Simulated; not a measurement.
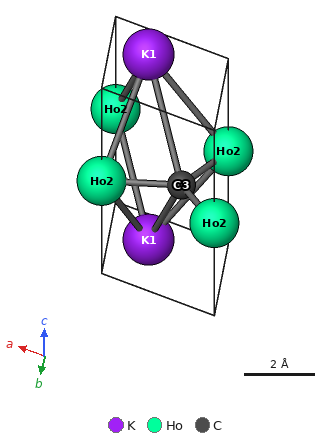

*The input geometry (ball-and-stick view of the cell of the calculation, seen at an oblique angle; atoms are numbered from 1 in the order of the input). An atom can appear more than once, as a periodic image.*

**Geometry relaxation of KHoC (part 1 of 2)**

- system: KHoC (P-6m2, 3 atoms in the cell)
- method: DFT PBE, scalar-relativistic, plane waves, PAW; 4f electrons in the core of a trivalent norm-conserving potential, no spin polarisation

The structure was made by a generator, so it may or may not be a known phase. Figures and captions count atoms from 1; the log counts them from 0 in places.

Input file:
```yaml
crystal:
  lattice:
    - [4.0014104421, 0.0, 0.0]
    - [-2.0007052211, 3.4653230938, 0.0]
    - [0.0, 0.0, 6.2326159299]
  atoms:
    - { symbol: K, position: [0.6666666667, 0.3333333333, 0.0] }
    - { symbol: Ho, position: [0.0, 0.0, 0.5] }
    - { symbol: C, position: [0.3333333333, 0.6666666667, 0.5] }
basis:
  ecutwfc: 690
kpoints:
  mp_grid: { grid: [12, 12, 8] }
hamiltonian:
  xc: pbe
  pseudopotentials:
    kind: paw
    paw: { Ho: "pseudopotentials/pbe/nc/lanthanide_3plus/Ho.nc.paw" }
scf:
  occupations: { method: gaussian, width: 0.1 }
output:
  forces: true
  stress: true
  eigenvalues: true
  write_density: true
  write_potential: true
  elf: true
  volumetric_format: npy
relax:
  adjacent_minimum: "off"
  f_tol: 0.01
  max_steps: 80
  cell: { stress_tol: 0.05 }
```

Hardware: 1 thread of Intel Xeon @ 2.50GHz (Skylake/Cascade Lake), 189 GiB of memory available, shared host.

Run as:
```bash
dft run input.yaml --threads 1 --pin off --max-ram 2560MiB --backend cpu --events-out ev --progress --plain --runs-dir out
```

The program's output:
```
Ho: read from a norm-conserving record beside PAW files; such a site has no one-centre terms, and under a hybrid no exact exchange with its core (scaled_semilocal), whatever hamiltonian.pseudopotentials.frozen_core_exchange says
Engine: dft, x86_64-unknown-linux-gnu
Pseudopotentials: kind: paw
Pseudopotential: K, paw, valence charge 9, recommended cutoff 420 eV (normal), K.paw
Pseudopotential: Ho, nc, valence charge 11, recommended cutoff 680.284656 eV (normal), [file]
Pseudopotential: C, paw, valence charge 4, recommended cutoff 420 eV (normal), C.paw
Functional definition: PBE
  parameter kappa = 0.804
  parameter beta = 0.06672455060314922
  exchange = pbe_x(kappa = kappa, mu = beta*pi^2/3)
  correlation = pbe_c(beta = beta)
Crystal: 3 atoms, lattice volume = 86.423 Å³
Basis set: ecut = 690 eV, 3561 PW (Γ), exchange–correlation on 72×72×108 points (8 copies of the dense FFT grid, shifted against one another)
Bands: 16, of which v1, the nominal top of the filled ones, is band 12 counted from 1 (11 counted from 0)
Symmetry: 12 space group operations
Space group: P-6m2 (ITA 187), of the structure as read, at distance tolerance 4.4e-5 Å
k-points: 95 of 1152 (time reversal used)
Non-local potential: K, projectors of the file, l = 0: 3, l = 1: 2, l = 2: 2
Non-local potential: Ho, projectors of the file, l = 0: 2, l = 1: 2, l = 2: 2, l = 3: 1
Non-local potential: C, projectors of the file, l = 0: 2, l = 1: 2, l = 2: 1
PAW form: soft (Blöchl's): semilocal exchange-correlation on the pseudo side does not see the compensation charge
PAW one-centre angular grid: K, 110 points (default); XC on 64 Gauss nodes
PAW one-centre angular grid: C, 110 points (default); XC on 64 Gauss nodes
Initial density: superposition of atomic densities (chi_scale 0.1, normalization cell, long waves kept (reshape's long-wave potential 0.10 eV rms))
Initial wavefunctions: pseudopotential atomic-orbital guess
Functional: x = pbe(κ = 0.804, μ = 0.2195149727645171), c = pbe(β = 0.06672455060314922)
SCF iter   1: F=—  HF=-2989.748409 eV  |F-HF|=—  |Δ(HF+E_count)|=         —  Δρ=5.98e-2  dr2=7.92e0  ethr=3.10e-3  ⟨swp⟩=6.7  Hψ=8683  notcnv=0
preconditioner: auto → Resta (q_TF=auto, 2.204 Å⁻¹)  ε∞=2.9  [insulator: Δε(μ)=0.150 eV  Ē_g=10.971 eV  σ=0.100 eV  W_gap=0.70  n_scr=22 (ndim 8)  ℏωp=14.9 eV  f_vac=0.000  D(μ)=0.54/eV (n_scr^D=2)  ε∞_Penn≈2.9]
SCF iter   2: F=—  HF=-2988.987916 eV  |F-HF|=—  |Δ(HF+E_count)|=   7.60e-1  Δρ=4.93e-2  dr2=3.94e0  ethr=3.10e-3  ⟨swp⟩=3.7  Hψ=4175  notcnv=0
preconditioner: auto → Kerker (q_TF=auto, 2.204 Å⁻¹)  [metal: Δε(μ)=0.013 eV  Ē_g=4.679 eV  σ=0.100 eV  W_gap=0.07  n_scr=22 (ndim 8)  ℏωp=11.3 eV  f_vac=0.000  D(μ)=3.97/eV (n_scr^D=34)]
SCF iter   3: F=—  HF=-2988.504817 eV  |F-HF|=—  |Δ(HF+E_count)|=   4.83e-1  Δρ=1.39e-2  dr2=2.71e-1  ethr=3.10e-3  ⟨swp⟩=2.7  Hψ=3218  notcnv=0  defer=1
SCF iter   4: F=—  HF=-2988.475424 eV  |F-HF|=—  |Δ(HF+E_count)|=   2.94e-2  Δρ=4.35e-3  dr2=4.62e-2  ethr=1.13e-3  ⟨swp⟩=2.9  Hψ=3365  notcnv=0  defer=1
SCF iter   5: F=—  HF=-2988.470768 eV  |F-HF|=—  |Δ(HF+E_count)|=   4.66e-3  Δρ=2.29e-3  dr2=1.61e-2  ethr=1.92e-4  ⟨swp⟩=1.3  Hψ=1836  notcnv=0
SCF iter   6: F=—  HF=-2988.468210 eV  |F-HF|=—  |Δ(HF+E_count)|=   2.56e-3  Δρ=4.30e-4  dr2=9.09e-4  ethr=6.69e-5  ⟨swp⟩=2.1  Hψ=2042  notcnv=0
SCF iter   7: F=—  HF=-2988.468123 eV  |F-HF|=—  |Δ(HF+E_count)|=   8.69e-5  Δρ=1.18e-4  dr2=5.07e-5  ethr=3.79e-6  ⟨swp⟩=2.0  Hψ=2125  notcnv=0
SCF iter   8: F=—  HF=-2988.468130 eV  |F-HF|=—  |Δ(HF+E_count)|=   6.70e-6  Δρ=3.06e-5  dr2=1.75e-6  ethr=2.11e-7  ⟨swp⟩=2.2  Hψ=2375  notcnv=0
SCF iter   9: F=—  HF=-2988.468130 eV  |F-HF|=—  |Δ(HF+E_count)|=   3.84e-7  Δρ=1.13e-5  dr2=3.33e-7  ethr=7.27e-9  ⟨swp⟩=2.2  Hψ=2494  notcnv=0
SCF iter  10: F=-2988.468130 eV  HF=-2988.468130 eV  |F-HF|=1.21e-9  |Δ(HF+E_count)|=   3.90e-9  Δρ=1.84e-6  dr2=4.08e-9  ethr=4.17e-10  ⟨swp⟩=13.4  Hψ=14330  notcnv=0
SCF 1 converged in 10 iterations: F = -2988.468130 eV  dr2 = 4.08e-9
  greatest PAW one-centre occupation: 0.988 electrons in one spin orbital (limit 2), on the K atom at site 0 (counted from 0), in its partial waves of l = 0
relax step   1: F+E_penalty+E_count = -2988.46813022 eV  Δ(F+E_penalty+E_count) = +0.000e0 eV  max|allowed force component| = 2.421e-16 eV/Å  Δτ_max = 0.0000 Å  P = +0.081 GPa  Ω = 86.423 Å³  (10 SCF iters, dr2 threshold 1.00e-7 eV, accepted)
Crystal: 3 atoms, lattice volume = 86.500 Å³
Initial density: handed on by an earlier stage of this run
Initial wavefunctions: those handed on with the density
iter 1 solved again at ethr=4.66e-7 eV; its pass at ethr=3.10e-3 eV (dr2=1.12e-4 eV) is discarded
SCF iter   1: F=—  HF=-2988.468409 eV  |F-HF|=—  |Δ(HF+E_count)|=         —  Δρ=2.76e-4  dr2=1.01e-4  ethr=4.66e-7  ⟨swp⟩=3.1  Hψ=11412  notcnv=0
preconditioner: auto → Kerker (q_TF=auto, 2.203 Å⁻¹)  [metal: Δε(μ)=0.018 eV  Ē_g=5.146 eV  σ=0.100 eV  W_gap=0.10  n_scr=22 (ndim 8)  ℏωp=11.3 eV  f_vac=0.000  D(μ)=3.21/eV (n_scr^D=22)]
SCF iter   2: F=—  HF=-2988.468397 eV  |F-HF|=—  |Δ(HF+E_count)|=   1.19e-5  Δρ=9.00e-5  dr2=1.79e-5  ethr=4.22e-7  ⟨swp⟩=2.0  Hψ=1914  notcnv=0
SCF iter   3: F=—  HF=-2988.468404 eV  |F-HF|=—  |Δ(HF+E_count)|=   6.58e-6  Δρ=5.62e-5  dr2=6.73e-6  ethr=7.48e-8  ⟨swp⟩=1.6  Hψ=1795  notcnv=0
SCF iter   4: F=—  HF=-2988.468403 eV  |F-HF|=—  |Δ(HF+E_count)|=   3.14e-7  Δρ=1.83e-5  dr2=4.79e-7  ethr=2.80e-8  ⟨swp⟩=2.1  Hψ=1946  notcnv=0
SCF iter   5: F=—  HF=-2988.468403 eV  |F-HF|=—  |Δ(HF+E_count)|=   8.23e-9  Δρ=1.20e-5  dr2=2.38e-7  ethr=3.73e-10  ⟨swp⟩=13.3  Hψ=13751  notcnv=0
SCF iter   6: F=-2988.468403 eV  HF=-2988.468403 eV  |F-HF|=2.12e-9  |Δ(HF+E_count)|=   2.37e-8  Δρ=1.96e-6  dr2=5.94e-9  ethr=3.73e-10  ⟨swp⟩=8.9  Hψ=10444  notcnv=0
SCF 2 converged in 6 iterations: F = -2988.468403 eV  dr2 = 5.94e-9
relax step   2: F+E_penalty+E_count = -2988.46840335 eV  Δ(F+E_penalty+E_count) = -2.731e-4 eV  max|allowed force component| = 1.596e-16 eV/Å  Δτ_max = 0.0000 Å  P = -0.050 GPa  Ω = 86.500 Å³  energy of the carried Pulay correction = -2.514e-6 eV  (6 SCF iters, dr2 threshold 8.96e-8 eV, accepted)
Crystal: 3 atoms, lattice volume = 86.270 Å³
iter 1 solved again at ethr=1.23e-6 eV; its pass at ethr=3.10e-3 eV (dr2=2.96e-4 eV) is discarded
SCF iter   1: F=—  HF=-2988.468556 eV  |F-HF|=—  |Δ(HF+E_count)|=         —  Δρ=2.54e-4  dr2=2.36e-4  ethr=1.23e-6  ⟨swp⟩=3.3  Hψ=11220  notcnv=0
preconditioner: auto → Kerker (q_TF=auto, 2.204 Å⁻¹)  [metal: Δε(μ)=0.019 eV  Ē_g=5.156 eV  σ=0.100 eV  W_gap=0.11  n_scr=22 (ndim 8)  ℏωp=11.3 eV  f_vac=0.000  D(μ)=3.18/eV (n_scr^D=22)]
SCF iter   2: F=—  HF=-2988.468531 eV  |F-HF|=—  |Δ(HF+E_count)|=   2.56e-5  Δρ=1.16e-4  dr2=3.72e-5  ethr=9.84e-7  ⟨swp⟩=2.0  Hψ=2045  notcnv=0
SCF iter   3: F=—  HF=-2988.468533 eV  |F-HF|=—  |Δ(HF+E_count)|=   2.52e-6  Δρ=6.77e-5  dr2=2.37e-5  ethr=1.55e-7  ⟨swp⟩=1.4  Hψ=1727  notcnv=0
SCF iter   4: F=—  HF=-2988.468530 eV  |F-HF|=—  |Δ(HF+E_count)|=   3.46e-6  Δρ=3.73e-5  dr2=1.47e-6  ethr=9.87e-8  ⟨swp⟩=2.0  Hψ=1910  notcnv=0
SCF iter   5: F=—  HF=-2988.468530 eV  |F-HF|=—  |Δ(HF+E_count)|=   1.84e-7  Δρ=2.69e-5  dr2=9.65e-7  ethr=6.12e-9  ⟨swp⟩=2.2  Hψ=2233  notcnv=0
SCF iter   6: F=—  HF=-2988.468530 eV  |F-HF|=—  |Δ(HF+E_count)|=   1.60e-7  Δρ=9.40e-6  dr2=1.24e-7  ethr=4.02e-9  ⟨swp⟩=2.0  Hψ=1856  notcnv=0
SCF iter   7: F=-2988.468530 eV  HF=-2988.468530 eV  |F-HF|=5.04e-9  |Δ(HF+E_count)|=   1.88e-8  Δρ=2.27e-6  dr2=7.21e-9  ethr=1.24e-10  ⟨swp⟩=11.0  Hψ=11207  notcnv=0
SCF 3 converged in 7 iterations: F = -2988.468530 eV  dr2 = 7.21e-9
relax step   3: F+E_penalty+E_count = -2988.46852996 eV  Δ(F+E_penalty+E_count) = -1.266e-4 eV  max|allowed force component| = 8.712e-17 eV/Å  Δτ_max = 0.0000 Å  P = -0.036 GPa  Ω = 86.270 Å³  energy of the carried Pulay correction = +2.937e-6 eV  (7 SCF iters, dr2 threshold 2.98e-8 eV, accepted)
Crystal: 3 atoms, lattice volume = 86.084 Å³
iter 1 solved again at ethr=7.75e-7 eV; its pass at ethr=3.10e-3 eV (dr2=1.86e-4 eV) is discarded
SCF iter   1: F=—  HF=-2988.468567 eV  |F-HF|=—  |Δ(HF+E_count)|=         —  Δρ=2.22e-4  dr2=1.60e-4  ethr=7.75e-7  ⟨swp⟩=3.3  Hψ=11004  notcnv=0
preconditioner: auto → Kerker (q_TF=auto, 2.205 Å⁻¹)  [metal: Δε(μ)=0.019 eV  Ē_g=5.158 eV  σ=0.100 eV  W_gap=0.11  n_scr=22 (ndim 8)  ℏωp=11.3 eV  f_vac=0.000  D(μ)=3.18/eV (n_scr^D=22)]
SCF iter   2: F=—  HF=-2988.468552 eV  |F-HF|=—  |Δ(HF+E_count)|=   1.55e-5  Δρ=8.87e-5  dr2=1.78e-5  ethr=6.68e-7  ⟨swp⟩=2.0  Hψ=2038  notcnv=0
SCF iter   3: F=—  HF=-2988.468557 eV  |F-HF|=—  |Δ(HF+E_count)|=   4.84e-6  Δρ=4.90e-5  dr2=1.21e-5  ethr=7.40e-8  ⟨swp⟩=1.9  Hψ=2101  notcnv=0
SCF iter   4: F=—  HF=-2988.468550 eV  |F-HF|=—  |Δ(HF+E_count)|=   6.39e-6  Δρ=1.72e-5  dr2=3.54e-7  ethr=5.05e-8  ⟨swp⟩=2.0  Hψ=1894  notcnv=0
SCF iter   5: F=—  HF=-2988.468560 eV  |F-HF|=—  |Δ(HF+E_count)|=   9.51e-6  Δρ=1.10e-5  dr2=1.70e-7  ethr=1.48e-9  ⟨swp⟩=2.1  Hψ=2310  notcnv=0
SCF iter   6: F=—  HF=-2988.468560 eV  |F-HF|=—  |Δ(HF+E_count)|=   2.60e-8  Δρ=2.45e-6  dr2=9.19e-9  ethr=7.06e-10  ⟨swp⟩=2.0  Hψ=2011  notcnv=0
SCF iter   7: F=—  HF=-2988.468560 eV  |F-HF|=—  |Δ(HF+E_count)|=  8.56e-10  Δρ=6.22e-7  dr2=6.27e-10  ethr=3.83e-11  ⟨swp⟩=2.0  Hψ=2468  notcnv=0
SCF iter   8: F=-2988.468560 eV  HF=-2988.468560 eV  |F-HF|=5.46e-12  |Δ(HF+E_count)|=  5.05e-11  Δρ=1.02e-7  dr2=1.50e-11  ethr=1.00e-12  ⟨swp⟩=6.8  Hψ=9653  notcnv=0
SCF 4 converged in 8 iterations: F = -2988.468560 eV  dr2 = 1.50e-11
relax step   4: F+E_penalty+E_count = -2988.46855965 eV  Δ(F+E_penalty+E_count) = -2.969e-5 eV  max|allowed force component| = 1.527e-16 eV/Å  Δτ_max = 0.0000 Å  P = -0.002 GPa  Ω = 86.084 Å³  energy of the carried Pulay correction = +7.468e-6 eV  (8 SCF iters, accepted)
Initial wavefunctions: pseudopotential atomic-orbital guess (no wavefunctions were taken with the density)
iter 1 solved again at ethr=2.33e-7 eV; its pass at ethr=3.10e-3 eV (dr2=5.59e-5 eV) is discarded
SCF iter   1: F=—  HF=-2988.468539 eV  |F-HF|=—  |Δ(HF+E_count)|=         —  Δρ=3.08e-6  dr2=1.15e-9  ethr=2.33e-7  ⟨swp⟩=4.3  Hψ=14354  notcnv=0
eigensolver tolerance schedule: the retry pair's looser diagonalisation over-reported the residual by 48581.20 of it (diagonalisation noise at an unbounded share of the residual, at the tolerance the schedule requests for it); recorded, not acted on — ethr = c·dr2/N_el stays at c = 1.0e-1
preconditioner: auto → Kerker (q_TF=auto, 2.205 Å⁻¹)  [metal: Δε(μ)=0.019 eV  Ē_g=5.155 eV  σ=0.100 eV  W_gap=0.11  n_scr=22 (ndim 8)  ℏωp=11.3 eV  f_vac=0.000  D(μ)=3.20/eV (n_scr^D=22)]
SCF iter   2: F=—  HF=-2988.468554 eV  |F-HF|=—  |Δ(HF+E_count)|=   1.44e-5  Δρ=1.63e-6  dr2=5.10e-10  ethr=4.80e-12  ⟨swp⟩=4.4  Hψ=4829  notcnv=0
SCF iter   3: F=—  HF=-2988.468554 eV  |F-HF|=—  |Δ(HF+E_count)|=   1.03e-9  Δρ=9.75e-7  dr2=8.29e-11  ethr=2.13e-12  ⟨swp⟩=2.0  Hψ=1846  notcnv=0
SCF iter   4: F=-2988.468554 eV  HF=-2988.468554 eV  |F-HF|=4.87e-11  |Δ(HF+E_count)|=  6.18e-10  Δρ=2.68e-7  dr2=1.04e-11  ethr=1.00e-12  ⟨swp⟩=9.4  Hψ=10294  notcnv=0
SCF 5 converged in 4 iterations: F = -2988.468554 eV  dr2 = 1.04e-11
relax step   5: F+E_penalty+E_count = -2988.46855355 eV  Δ(F+E_penalty+E_count) = +6.103e-6 eV  max|allowed force component| = 2.174e-16 eV/Å  Δτ_max = 0.0000 Å  P = -0.002 GPa  Ω = 86.084 Å³  stress off target by 3.00e-3 GPa  SCF on the basis re-selected at this cell (its energy is not comparable with the rows above)  (4 SCF iters)
```

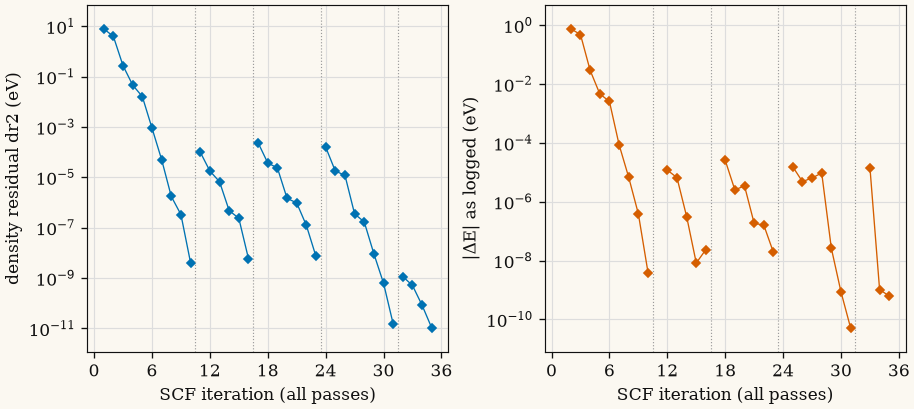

*Convergence of the self-consistent field: density residual dr2 and size of the energy change against the SCF iteration. The dotted lines part the SCF passes of the relaxation: geometry steps, rejected trials and re-solves on a re-selected basis.*

The 5 passes take 4 to 10 iterations each, 35 in all.

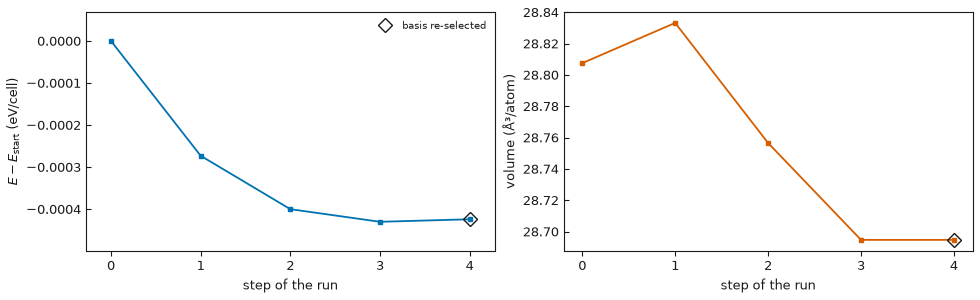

*Progress of the relaxation, step by step (the first geometry is step 0 here and step 1 in the log).*

The PBE cell relaxation behind this (3 atoms in its input) took 5 min on one thread of Intel Xeon at 2.5 GHz (Skylake/Cascade Lake). The machine was shared, and the program was a development build.
